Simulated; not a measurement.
**SiPH3 (triplet): PBE, r2SCAN, PBE0, B3LYP, r2SCANh over vertical spin and charge gaps and displaced geometries, cc-pVDZ**

How well do these functionals follow the top wave-function level for SiPH3 (triplet) over vertical spin and charge gaps and displaced geometries?

Program: an electronic-structure code, Gaussian basis. Level of theory: cc-pVDZ, all electrons in the functionals. These are calculated values, not measurements.

Plan: PBE, r2SCAN, PBE0, B3LYP, r2SCANh, at charge 0, triplet; charge 0, singlet; charge 0, quintet; charge 1, doublet; charge 1, quartet; displaced geometry v1; displaced geometry v2 (not every functional at every point).

30 further runs of the same task are left out: 2 for a known fault of the program, 11 that didn't finish, 17 set aside as unsound or not needed. Runs told in other sessions of the task aren't counted.

## Step 1: The geometry

The geometry is a PBE0/def2-TZVP stationary point (not a proven minimum).

5 atoms, charge 0, spin multiplicity 3.

Atoms are counted from 1 here; the program's logs count them from 0.

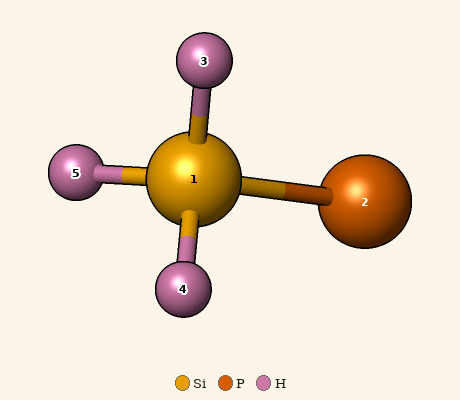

The geometry (silicon amber, phosphorus orange, hydrogen pink); atoms are numbered from 1 in the order of the file.

No dispersion term is added. B3LYP takes the VWN-RPA correlation.

The geometry shown and the zero of energy belong to the point charge 0, triplet. The yardstick, UCCSDT(Q), and other wave-function levels (R restricted, U unrestricted, valence and pair active spaces) come from earlier runs.

## Step 2: PBE, charge 0, triplet

in.yaml

```yaml
crystal:
  periodic: [false, false, false]
  atoms:
    - {symbol: Si, position_ang: [-1.095022, -0.008048, 0.002339]}
    - {symbol: P, position_ang: [1.149978, 0.008452, -0.002457]}
    - {symbol: H, position_ang: [-1.619119, 1.385319, 0.005761]}
    - {symbol: H, position_ang: [-1.601124, -0.712390, 1.212266]}
    - {symbol: H, position_ang: [-1.606323, -0.708402, -1.207717]}
basis:
  gaussian: {orbitals: cc-pVDZ}
magnetization: {spin_polarized: true, initial_magnetization: 2}
hamiltonian: {xc: {name: PBE}}
output: {orbitals: {seedname: orbitals}}
```

Run with:

```console
$ dft run in.yaml --threads 1 --pin off --events-out ev --progress --plain --max-ram 2393MiB
```

Output, cut to the lines that bear on the results:

```text
Functional definition: PBE
  name "PBE"
  cite "Perdew, Burke & Ernzerhof, Phys. Rev. Lett. 77, 3865 (1996) doi:10.1103/PhysRevLett.77.3865"
  parent pbe
[...]
674 factors; their error is unknown
[...]
mean field -17204.68673980 eV, -632.2605759321 hartree, gradient 5.3e-5 eV, S^2 2.005159; 0 other end points of the search recorded, 0 dependent functions left out
reference -17204.68677296 eV, -632.2605771507 hartree; 17, 15 occupied and 34, 36 virtual orbitals, 674 factors
Total energy: -17204.68677296 eV, -632.2605771507 hartree
```

It took 1.4 s on 1 thread of Arm Neoverse V1, shared host.

From the report: ⟨S²⟩ of the determinant 2.005 (pure triplet: 2.00).

## Step 3: PBE, charge 0, singlet

in.yaml, as its differences from that of step 2:

```diff
@@ -10,3 +10,3 @@
   gaussian: {orbitals: cc-pVDZ}
-magnetization: {spin_polarized: true, initial_magnetization: 2}
+magnetization: {spin_polarized: true, initial_magnetization: 0}
 hamiltonian: {xc: {name: PBE}}
```

The command is unchanged.

Output, cut to the lines that bear on the results:

```text
Functional definition: PBE
  name "PBE"
  cite "Perdew, Burke & Ernzerhof, Phys. Rev. Lett. 77, 3865 (1996) doi:10.1103/PhysRevLett.77.3865"
  parent pbe
[...]
674 factors; their error is unknown
[...]
mean field -17204.34972242 eV, -632.2481907718 hartree, gradient 1.5e-6 eV, S^2 1.006423; 10 other end points of the search recorded, 0 dependent functions left out
reference -17204.34975490 eV, -632.2481919656 hartree; 16, 16 occupied and 35, 35 virtual orbitals, 674 factors
Total energy: -17204.34975490 eV, -632.2481919656 hartree
```

Wall time 16 s (1 thread of Arm Neoverse V1, shared host).

From the report: ⟨S²⟩ of the determinant 1.006 (pure singlet: 0.00). The determinant of PBE (⟨S²⟩ 1.01) is far from a pure spin state, so its energy mixes those of several spin states; that is harmless only where they are near-degenerate.

From charge 0, triplet: +7.8 kcal/mol.

## Step 4: PBE, charge 0, quintet

in.yaml, as its differences from that of step 3:

```diff
@@ -10,3 +10,3 @@
   gaussian: {orbitals: cc-pVDZ}
-magnetization: {spin_polarized: true, initial_magnetization: 0}
+magnetization: {spin_polarized: true, initial_magnetization: 4}
 hamiltonian: {xc: {name: PBE}}
```

Launched as before.

Output, cut to the lines that bear on the results:

```text
Functional definition: PBE
  name "PBE"
  cite "Perdew, Burke & Ernzerhof, Phys. Rev. Lett. 77, 3865 (1996) doi:10.1103/PhysRevLett.77.3865"
  parent pbe
[...]
674 factors; their error is unknown
[...]
mean field -17198.72275912 eV, -632.0414036847 hartree, gradient 2.4e-5 eV, S^2 6.001243; 7 other end points of the search recorded, 0 dependent functions left out
reference -17198.72279369 eV, -632.0414049551 hartree; 18, 14 occupied and 33, 37 virtual orbitals, 674 factors
Total energy: -17198.72279369 eV, -632.0414049551 hartree
```

It took 6.5 s on 1 thread of Arm Neoverse V1, shared host.

From the report: ⟨S²⟩ of the determinant 6.001 (pure quintet: 6.00).

From charge 0, triplet: +137.5 kcal/mol.

## Step 5: PBE, charge 1, doublet

in.yaml, as its differences from that of step 4:

```diff
@@ -10,3 +10,4 @@
   gaussian: {orbitals: cc-pVDZ}
-magnetization: {spin_polarized: true, initial_magnetization: 4}
+total_charge: 1
+magnetization: {spin_polarized: true, initial_magnetization: 1}
 hamiltonian: {xc: {name: PBE}}
```

Launched as before.

Output, cut to the lines that bear on the results:

```text
Functional definition: PBE
  name "PBE"
  cite "Perdew, Burke & Ernzerhof, Phys. Rev. Lett. 77, 3865 (1996) doi:10.1103/PhysRevLett.77.3865"
  parent pbe
[...]
674 factors; their error is unknown
[...]
mean field -17195.24780763 eV, -631.9137015728 hartree, gradient 1.9e-6 eV, S^2 0.760101; 12 other end points of the search recorded, 0 dependent functions left out
reference -17195.24783753 eV, -631.9137026715 hartree; 16, 15 occupied and 35, 36 virtual orbitals, 674 factors
Total energy: -17195.24783753 eV, -631.9137026715 hartree
```

It took 16 s on 1 thread of Arm Neoverse V1, shared host.

From the report: ⟨S²⟩ of the determinant 0.760 (pure doublet: 0.75).

From charge 0, triplet: +217.7 kcal/mol.

## Step 6: PBE, charge 1, quartet

in.yaml, as its differences from that of step 5:

```diff
@@ -11,3 +11,3 @@
 total_charge: 1
-magnetization: {spin_polarized: true, initial_magnetization: 1}
+magnetization: {spin_polarized: true, initial_magnetization: 3}
 hamiltonian: {xc: {name: PBE}}
```

Same command.

Output, cut to the lines that bear on the results:

```text
Functional definition: PBE
  name "PBE"
  cite "Perdew, Burke & Ernzerhof, Phys. Rev. Lett. 77, 3865 (1996) doi:10.1103/PhysRevLett.77.3865"
  parent pbe
[...]
674 factors; their error is unknown
[...]
mean field -17194.67735550 eV, -631.8927378438 hartree, gradient 8.1e-5 eV, S^2 3.751489; 4 other end points of the search recorded, 0 dependent functions left out
reference -17194.67738680 eV, -631.8927389940 hartree; 17, 14 occupied and 34, 37 virtual orbitals, 674 factors
Total energy: -17194.67738680 eV, -631.8927389940 hartree
```

Wall time 3.7 s (1 thread of Arm Neoverse V1, shared host).

From the report: ⟨S²⟩ of the determinant 3.751 (pure quartet: 3.75).

From charge 0, triplet: +230.8 kcal/mol.

## Step 7: PBE, displaced geometry v1

in.yaml

```yaml
crystal:
  periodic: [false, false, false]
  atoms:
    - {symbol: Si, position_ang: [-1.092877, -0.000320, 0.010391]}
    - {symbol: P, position_ang: [1.151290, 0.000037, -0.005558]}
    - {symbol: H, position_ang: [-1.569843, 1.436214, -0.039954]}
    - {symbol: H, position_ang: [-1.654625, -0.724309, 1.196354]}
    - {symbol: H, position_ang: [-1.702208, -0.704141, -1.275119]}
basis:
  gaussian: {orbitals: cc-pVDZ}
magnetization: {spin_polarized: true, initial_magnetization: 2}
hamiltonian: {xc: {name: PBE}}
output: {orbitals: {seedname: orbitals}}
```

Same command.

Output, cut to the lines that bear on the results:

```text
Functional definition: PBE
  name "PBE"
  cite "Perdew, Burke & Ernzerhof, Phys. Rev. Lett. 77, 3865 (1996) doi:10.1103/PhysRevLett.77.3865"
  parent pbe
[...]
674 factors; their error is unknown
[...]
mean field -17204.65265246 eV, -632.2593232454 hartree, gradient 4.8e-5 eV, S^2 2.005232; 0 other end points of the search recorded, 0 dependent functions left out
reference -17204.65268559 eV, -632.2593244632 hartree; 17, 15 occupied and 34, 36 virtual orbitals, 674 factors
Total energy: -17204.65268559 eV, -632.2593244632 hartree
```

Wall time 1.4 s (1 thread of Arm Neoverse V1, shared host).

From the report: ⟨S²⟩ of the determinant 2.005 (pure triplet: 2.00).

From charge 0, triplet: +0.8 kcal/mol.

## Step 8: PBE, displaced geometry v2

in.yaml

```yaml
crystal:
  periodic: [false, false, false]
  atoms:
    - {symbol: Si, position_ang: [-1.009492, -0.008949, -0.002532]}
    - {symbol: P, position_ang: [1.070634, 0.015925, 0.004265]}
    - {symbol: H, position_ang: [-1.621843, 1.360368, 0.004303]}
    - {symbol: H, position_ang: [-1.520739, -0.792611, 1.229022]}
    - {symbol: H, position_ang: [-1.628997, -0.807756, -1.293844]}
basis:
  gaussian: {orbitals: cc-pVDZ}
magnetization: {spin_polarized: true, initial_magnetization: 2}
hamiltonian: {xc: {name: PBE}}
output: {orbitals: {seedname: orbitals}}
```

Same command.

Output, cut to the lines that bear on the results:

```text
Functional definition: PBE
  name "PBE"
  cite "Perdew, Burke & Ernzerhof, Phys. Rev. Lett. 77, 3865 (1996) doi:10.1103/PhysRevLett.77.3865"
  parent pbe
[...]
674 factors; their error is unknown
[...]
mean field -17204.33851717 eV, -632.2477789866 hartree, gradient 1.4e-5 eV, S^2 2.005224; 0 other end points of the search recorded, 0 dependent functions left out
reference -17204.33854978 eV, -632.2477801849 hartree; 17, 15 occupied and 34, 36 virtual orbitals, 674 factors
Total energy: -17204.33854978 eV, -632.2477801849 hartree
```

Wall time 1.3 s (1 thread of Arm Neoverse V1, shared host).

From the report: ⟨S²⟩ of the determinant 2.005 (pure triplet: 2.00).

From charge 0, triplet: +8.0 kcal/mol.

## Step 9: r2SCAN, charge 0, triplet

in.yaml

```yaml
crystal:
  periodic: [false, false, false]
  atoms:
    - {symbol: Si, position_ang: [-1.095022, -0.008048, 0.002339]}
    - {symbol: P, position_ang: [1.149978, 0.008452, -0.002457]}
    - {symbol: H, position_ang: [-1.619119, 1.385319, 0.005761]}
    - {symbol: H, position_ang: [-1.601124, -0.712390, 1.212266]}
    - {symbol: H, position_ang: [-1.606323, -0.708402, -1.207717]}
basis:
  gaussian: {orbitals: cc-pVDZ}
magnetization: {spin_polarized: true, initial_magnetization: 2}
hamiltonian: {xc: {name: r2SCAN}}
```

The command is unchanged.

Output, cut to the lines that bear on the results:

```text
Functional definition: r2SCAN
  name "r2SCAN"
  cite "Furness, Kaplan, Ning, Perdew & Sun, J. Phys. Chem. Lett. 11, 8208 (2020) doi:10.1021/acs.jpclett.0c02405"
  cite "Furness, Kaplan, Ning, Perdew & Sun, J. Phys. Chem. Lett. 11, 9248 (2020) doi:10.1021/acs.jpclett.0c03077"
  parent r2scan
[...]
674 factors; their error is unknown
[...]
mean field -17211.85675255 eV, -632.5240690407 hartree, gradient 2.3e-5 eV, S^2 2.010116; 0 other end points of the search recorded, 0 dependent functions left out
reference -17211.85676228 eV, -632.5240693983 hartree; 17, 15 occupied and 34, 36 virtual orbitals, 674 factors
Total energy: -17211.85676228 eV, -632.5240693983 hartree
```

Run time: 3.7 s. Hardware: 1 thread of Arm Neoverse V1, shared host.

From the report: ⟨S²⟩ of the determinant 2.010 (pure triplet: 2.00).

## Step 10: r2SCAN, charge 0, singlet

in.yaml, as its differences from that of step 9:

```diff
@@ -10,3 +10,3 @@
   gaussian: {orbitals: cc-pVDZ}
-magnetization: {spin_polarized: true, initial_magnetization: 2}
+magnetization: {spin_polarized: true, initial_magnetization: 0}
 hamiltonian: {xc: {name: r2SCAN}}
```

Same command.

Output, cut to the lines that bear on the results:

```text
Functional definition: r2SCAN
  name "r2SCAN"
  cite "Furness, Kaplan, Ning, Perdew & Sun, J. Phys. Chem. Lett. 11, 8208 (2020) doi:10.1021/acs.jpclett.0c02405"
  cite "Furness, Kaplan, Ning, Perdew & Sun, J. Phys. Chem. Lett. 11, 9248 (2020) doi:10.1021/acs.jpclett.0c03077"
  parent r2scan
[...]
674 factors; their error is unknown
[...]
mean field -17211.54225659 eV, -632.5125115274 hartree, gradient 1.9e-6 eV, S^2 1.012708; 11 other end points of the search recorded, 0 dependent functions left out
reference -17211.54226618 eV, -632.5125118797 hartree; 16, 16 occupied and 35, 35 virtual orbitals, 674 factors
Total energy: -17211.54226618 eV, -632.5125118797 hartree
```

Wall time 77 s (1 thread of Arm Neoverse V1, shared host).

From the report: ⟨S²⟩ of the determinant 1.013 (pure singlet: 0.00). The determinant of r2SCAN (⟨S²⟩ 1.01) is far from a pure spin state, so its energy mixes those of several spin states; that is harmless only where they are near-degenerate.

From charge 0, triplet: +7.3 kcal/mol.

## Step 11: r2SCAN, charge 0, quintet

in.yaml, as its differences from that of step 10:

```diff
@@ -10,3 +10,4 @@
   gaussian: {orbitals: cc-pVDZ}
-magnetization: {spin_polarized: true, initial_magnetization: 0}
+magnetization: {spin_polarized: true, initial_magnetization: 4}
 hamiltonian: {xc: {name: r2SCAN}}
+output: {forces: true}
```

Launched as before.

Output:

```text
Functional definition: r2SCAN
  name "r2SCAN"
  cite "Furness, Kaplan, Ning, Perdew & Sun, J. Phys. Chem. Lett. 11, 8208 (2020) doi:10.1021/acs.jpclett.0c02405"
  cite "Furness, Kaplan, Ning, Perdew & Sun, J. Phys. Chem. Lett. 11, 9248 (2020) doi:10.1021/acs.jpclett.0c03077"
  parent r2scan
  parameter k0 = 0.174
  parameter k1 = 0.065
  parameter a1 = 4.9479
  exchange = r2scan_x(k0 = k0, k1 = k1, a1 = a1)
  correlation = r2scan_c
674 factors; their error is unknown
mean field evaluation 1: about -17204.2958 eV, gradient 1.2e1 eV
mean field evaluation 2: about -17199.5012 eV, gradient 2.5e1 eV
mean field evaluation 4: about -17205.7936 eV, gradient 1.4e0 eV
mean field evaluation 8: about -17205.8103 eV, gradient 1.4e-2 eV
mean field evaluation 16: about -17205.7933 eV, gradient 8.3e-5 eV
mean field -17205.79330485 eV, -632.3012414475 hartree, gradient 8.3e-5 eV, S^2 6.003370; 0 other end points of the search recorded, 0 dependent functions left out
the calculation of the forces begins
reference -17205.79331537 eV, -632.3012418342 hartree; 18, 14 occupied and 33, 37 virtual orbitals, 674 factors
Total energy: -17205.79331537 eV, -632.3012418342 hartree
Atom 0 at    -1.095022    -0.008048     0.002339 Å, force    -6.528060    -0.047875     0.013946 eV/Å
Atom 1 at     1.149978     0.008452    -0.002457 Å, force     6.238862     0.045738    -0.013328 eV/Å
Atom 2 at    -1.619119     1.385319     0.005761 Å, force     0.093862     0.328998     0.000341 eV/Å
Atom 3 at    -1.601124    -0.712390     1.212266 Å, force     0.098279    -0.163899     0.283795 eV/Å
Atom 4 at    -1.606323    -0.708402    -1.207717 Å, force     0.097058    -0.162962    -0.284753 eV/Å
Dipole moment:     0.443803     0.003272    -0.000948 e Å
```

It took 4.6 s on 1 thread of Arm Neoverse V1, shared host.

From the report: ⟨S²⟩ of the determinant 6.003 (pure quintet: 6.00).

From charge 0, triplet: +139.8 kcal/mol.

## Step 12: r2SCAN, charge 1, doublet

in.yaml, as its differences from that of step 11:

```diff
@@ -10,3 +10,4 @@
   gaussian: {orbitals: cc-pVDZ}
-magnetization: {spin_polarized: true, initial_magnetization: 4}
+total_charge: 1
+magnetization: {spin_polarized: true, initial_magnetization: 1}
 hamiltonian: {xc: {name: r2SCAN}}
```

The command is unchanged.

Output:

```text
Functional definition: r2SCAN
  name "r2SCAN"
  cite "Furness, Kaplan, Ning, Perdew & Sun, J. Phys. Chem. Lett. 11, 8208 (2020) doi:10.1021/acs.jpclett.0c02405"
  cite "Furness, Kaplan, Ning, Perdew & Sun, J. Phys. Chem. Lett. 11, 9248 (2020) doi:10.1021/acs.jpclett.0c03077"
  parent r2scan
  parameter k0 = 0.174
  parameter k1 = 0.065
  parameter a1 = 4.9479
  exchange = r2scan_x(k0 = k0, k1 = k1, a1 = a1)
  correlation = r2scan_c
674 factors; their error is unknown
mean field evaluation 1: about -17200.0210 eV, gradient 1.4e1 eV
mean field evaluation 2: about -17161.0279 eV, gradient 5.9e1 eV
mean field evaluation 4: about -17202.0467 eV, gradient 2.9e0 eV
mean field evaluation 8: about -17202.1170 eV, gradient 8.2e-2 eV
mean field evaluation 16: about -17202.1313 eV, gradient 1.6e-1 eV
mean field evaluation 32: about -17202.1389 eV, gradient 4.3e-6 eV
mean field evaluation 64: about -17202.1271 eV, gradient 3.5e-1 eV
mean field evaluation 96: about -17202.1338 eV, gradient 7.6e-2 eV
mean field evaluation 128: about -17202.1270 eV, gradient 1.9e-1 eV
mean field -17202.13892983 eV, -632.1669456428 hartree, gradient 2.3e-8 eV, S^2 0.989376; 10 other end points of the search recorded, 0 dependent functions left out
the calculation of the forces begins
reference -17202.13893971 eV, -632.1669460059 hartree; 16, 15 occupied and 35, 36 virtual orbitals, 674 factors
Total energy: -17202.13893971 eV, -632.1669460059 hartree
Atom 0 at    -1.095022    -0.008048     0.002339 Å, force    -1.053535    -0.583958     0.001301 eV/Å
Atom 1 at     1.149978     0.008452    -0.002457 Å, force     0.237488     0.130259    -0.000296 eV/Å
Atom 2 at    -1.619119     1.385319     0.005761 Å, force     0.297039     0.542726     0.000256 eV/Å
Atom 3 at    -1.601124    -0.712390     1.212266 Å, force     0.260193    -0.045042     0.320081 eV/Å
Atom 4 at    -1.606323    -0.708402    -1.207717 Å, force     0.258815    -0.043985    -0.321343 eV/Å
Dipole moment:     0.147460     0.046032    -0.000241 e Å
```

It took 43 s on 1 thread of Arm Neoverse V1, shared host.

From the report: ⟨S²⟩ of the determinant 0.989 (pure doublet: 0.75).

From charge 0, triplet: +224.1 kcal/mol.

## Step 13: r2SCAN, charge 1, quartet

in.yaml, as its differences from that of step 12:

```diff
@@ -11,3 +11,3 @@
 total_charge: 1
-magnetization: {spin_polarized: true, initial_magnetization: 1}
+magnetization: {spin_polarized: true, initial_magnetization: 3}
 hamiltonian: {xc: {name: r2SCAN}}
```

Launched as before.

Output:

```text
Functional definition: r2SCAN
  name "r2SCAN"
  cite "Furness, Kaplan, Ning, Perdew & Sun, J. Phys. Chem. Lett. 11, 8208 (2020) doi:10.1021/acs.jpclett.0c02405"
  cite "Furness, Kaplan, Ning, Perdew & Sun, J. Phys. Chem. Lett. 11, 9248 (2020) doi:10.1021/acs.jpclett.0c03077"
  parent r2scan
  parameter k0 = 0.174
  parameter k1 = 0.065
  parameter a1 = 4.9479
  exchange = r2scan_x(k0 = k0, k1 = k1, a1 = a1)
  correlation = r2scan_c
674 factors; their error is unknown
mean field evaluation 1: about -17200.3018 eV, gradient 1.2e1 eV
mean field evaluation 2: about -17198.7112 eV, gradient 1.8e1 eV
mean field evaluation 4: about -17201.7875 eV, gradient 1.1e0 eV
mean field evaluation 8: about -17201.7803 eV, gradient 5.1e-2 eV
mean field evaluation 16: about -17201.7804 eV, gradient 2.1e-5 eV
mean field evaluation 32: about -17199.4742 eV, gradient 3.5e-4 eV
mean field -17201.78036171 eV, -632.1537685073 hartree, gradient 2.1e-5 eV, S^2 3.753490; 4 other end points of the search recorded, 0 dependent functions left out
the calculation of the forces begins
reference -17201.78037192 eV, -632.1537688826 hartree; 17, 14 occupied and 34, 37 virtual orbitals, 674 factors
Total energy: -17201.78037192 eV, -632.1537688826 hartree
Atom 0 at    -1.095022    -0.008048     0.002339 Å, force    -2.804817    -0.020540     0.005992 eV/Å
Atom 1 at     1.149978     0.008452    -0.002457 Å, force     1.072460     0.007822    -0.002291 eV/Å
Atom 2 at    -1.619119     1.385319     0.005761 Å, force     0.574681     0.373116    -0.000620 eV/Å
Atom 3 at    -1.601124    -0.712390     1.212266 Å, force     0.579525    -0.180725     0.317930 eV/Å
Atom 4 at    -1.606323    -0.708402    -1.207717 Å, force     0.578152    -0.179672    -0.321011 eV/Å
Dipole moment:     0.147622     0.001088    -0.000315 e Å
```

It took 10 s on 1 thread of Arm Neoverse V1, shared host.

From the report: ⟨S²⟩ of the determinant 3.753 (pure quartet: 3.75).

From charge 0, triplet: +232.4 kcal/mol.

## Step 14: r2SCAN, displaced geometry v1

in.yaml

```yaml
crystal:
  periodic: [false, false, false]
  atoms:
    - {symbol: Si, position_ang: [-1.092877, -0.000320, 0.010391]}
    - {symbol: P, position_ang: [1.151290, 0.000037, -0.005558]}
    - {symbol: H, position_ang: [-1.569843, 1.436214, -0.039954]}
    - {symbol: H, position_ang: [-1.654625, -0.724309, 1.196354]}
    - {symbol: H, position_ang: [-1.702208, -0.704141, -1.275119]}
basis:
  gaussian: {orbitals: cc-pVDZ}
magnetization: {spin_polarized: true, initial_magnetization: 2}
hamiltonian: {xc: {name: r2SCAN}}
output: {forces: true}
```

Same command.

Output:

```text
Functional definition: r2SCAN
  name "r2SCAN"
  cite "Furness, Kaplan, Ning, Perdew & Sun, J. Phys. Chem. Lett. 11, 8208 (2020) doi:10.1021/acs.jpclett.0c02405"
  cite "Furness, Kaplan, Ning, Perdew & Sun, J. Phys. Chem. Lett. 11, 9248 (2020) doi:10.1021/acs.jpclett.0c03077"
  parent r2scan
  parameter k0 = 0.174
  parameter k1 = 0.065
  parameter a1 = 4.9479
  exchange = r2scan_x(k0 = k0, k1 = k1, a1 = a1)
  correlation = r2scan_c
674 factors; their error is unknown
mean field evaluation 1: about -17211.2728 eV, gradient 7.0e0 eV
mean field evaluation 2: about -17211.4500 eV, gradient 6.0e0 eV
mean field evaluation 4: about -17211.8112 eV, gradient 2.1e-1 eV
mean field evaluation 8: about -17211.7933 eV, gradient 6.8e-2 eV
mean field evaluation 16: about -17211.7933 eV, gradient 5.0e-5 eV
mean field -17211.79331911 eV, -632.5217379048 hartree, gradient 2.1e-5 eV, S^2 2.010343; 0 other end points of the search recorded, 0 dependent functions left out
the calculation of the forces begins
reference -17211.79332886 eV, -632.5217382631 hartree; 17, 15 occupied and 34, 36 virtual orbitals, 674 factors
Total energy: -17211.79332886 eV, -632.5217382631 hartree
Atom 0 at    -1.092877    -0.000320     0.010391 Å, force    -0.772653    -0.290040    -1.147057 eV/Å
Atom 1 at     1.151290     0.000037    -0.005558 Å, force     0.184439    -0.062437    -0.004919 eV/Å
Atom 2 at    -1.569843     1.436214    -0.039954 Å, force     0.015590    -0.227719     0.135832 eV/Å
Atom 3 at    -1.654625    -0.724309     1.196354 Å, force     0.019529     0.085730     0.071898 eV/Å
Atom 4 at    -1.702208    -0.704141    -1.275119 Å, force     0.553094     0.494466     0.944246 eV/Å
Dipole moment:    -0.108808     0.002554     0.033922 e Å
```

Run time: 4.5 s. Hardware: 1 thread of Arm Neoverse V1, shared host.

From the report: ⟨S²⟩ of the determinant 2.010 (pure triplet: 2.00).

From charge 0, triplet: +1.5 kcal/mol.

[end of part 1 of 3]
